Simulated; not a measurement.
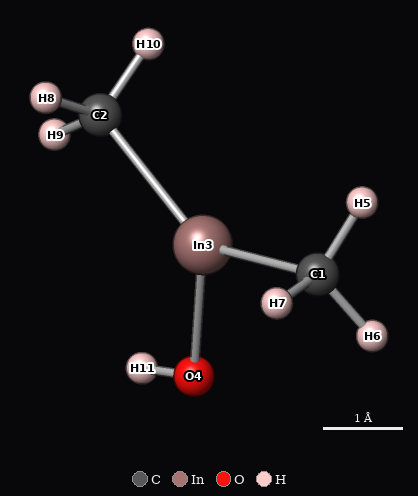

Figure 1. The structure as given in the input (ball-and-stick view, seen at a tilt; atoms are numbered from 1 in the order of the input). Sticks mark near contacts. Bond lengths as drawn: C–H 1.11 Å, C–In 2.17 to 2.18 Å, H–O 0.98 Å and In–O 2.04 Å.

**Single-point calculation, with input and output: C2H7InO**

System: C2H7InO.
Method: RKS PBE0-D4/def2-SVP.

The geometry comes from this level: PBE-D4/def2-SVP.

### What the program printed
```
Functional definition: PBE0
  name "PBE0"
  cite "Adamo & Barone, J. Chem. Phys. 110, 6158 (1999) doi:10.1063/1.478522"
  cite "Perdew, Burke & Ernzerhof, Phys. Rev. Lett. 77, 3865 (1996) doi:10.1103/PhysRevLett.77.3865"
  parent pbe
  parameter a = 0.25
  parameter kappa = 0.804
  parameter beta = 0.06672455060314922
  exchange = (1 - a)*pbe_x(kappa = kappa, mu = beta*pi^2/3) + a*exact_x
  correlation = pbe_c(beta = beta)
1232 factors; their error is unknown
mean field evaluation 1: about -9400.7495 eV, gradient 5.8e0 eV
mean field evaluation 2: about -9400.8570 eV, gradient 1.7e-1 eV
mean field evaluation 4: about -9400.9608 eV, gradient 1.2e-3 eV
mean field evaluation 8: about -9387.7407 eV, gradient 7.7e1 eV
mean field evaluation 16: about -9400.8594 eV, gradient 2.9e-2 eV
mean field -9400.96082587 eV, -345.4789381505 hartree, gradient 1.4e-5 eV, S^2 0.000000; 1 other end points of the search recorded, 0 dependent functions left out
reference -9400.96086264 eV, -345.4789395019 hartree; 24, 24 occupied and 79, 79 virtual orbitals, 1232 factors
Total energy: -9401.10451673 eV, -345.4842186924 hartree
```

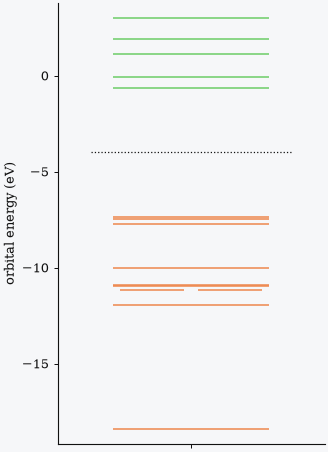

Figure 2. Orbital energies near the frontier; the dotted line parts filled from empty levels, and levels within 0.02 eV of each other stand side by side. Highest filled −7.35 eV, lowest empty −0.64 eV, 6.71 eV apart.

This output came from the following input.

### Input
```yaml
crystal:
  periodic: [false, false, false]
  atoms:
    - {symbol: C, position_ang: [2.071201, -0.523225, -0.110646]}
    - {symbol: C, position_ang: [-1.452643, 1.437696, -0.044272]}
    - {symbol: In, position_ang: [-0.076848, -0.252620, 0.024969]}
    - {symbol: O, position_ang: [-0.921337, -2.093648, 0.287840]}
    - {symbol: H, position_ang: [2.531078, 0.195807, -0.814772]}
    - {symbol: H, position_ang: [2.270040, -1.559407, -0.443387]}
    - {symbol: H, position_ang: [2.517168, -0.376424, 0.892958]}
    - {symbol: H, position_ang: [-1.220509, 2.135841, 0.783977]}
    - {symbol: H, position_ang: [-2.500252, 1.093928, 0.048987]}
    - {symbol: H, position_ang: [-1.326915, 1.975753, -1.004416]}
    - {symbol: H, position_ang: [-1.890983, -2.033691, 0.378751]}
basis:
  gaussian: {orbitals: def2-SVP, initial_orbitals: start.molden}
hamiltonian: {xc: pbe0, dispersion: d4}
output: {orbitals: {seedname: orbitals}}
```

Launch command:
```bash
dft run in.yaml --threads 2 --pin off --events-out ev --progress --plain --max-ram 4352MiB
```

### Results in brief

| quantity | value |
| --- | --- |
| outcome | converged |
| total energy | −9401.1045 eV |
| mean-field energy | −9400.9609 eV |
| dispersion energy | −0.1437 eV |
| SCF solution under orbital rotations | stable |
| HOMO | −7.35 eV |
| LUMO | −0.64 eV |
| hardware | 2 threads of Intel Xeon, 163 GiB of memory available, shared host |
| wall time | 2.9 s (CPU time 5.4 s) |
| peak memory | 0.23 GiB |
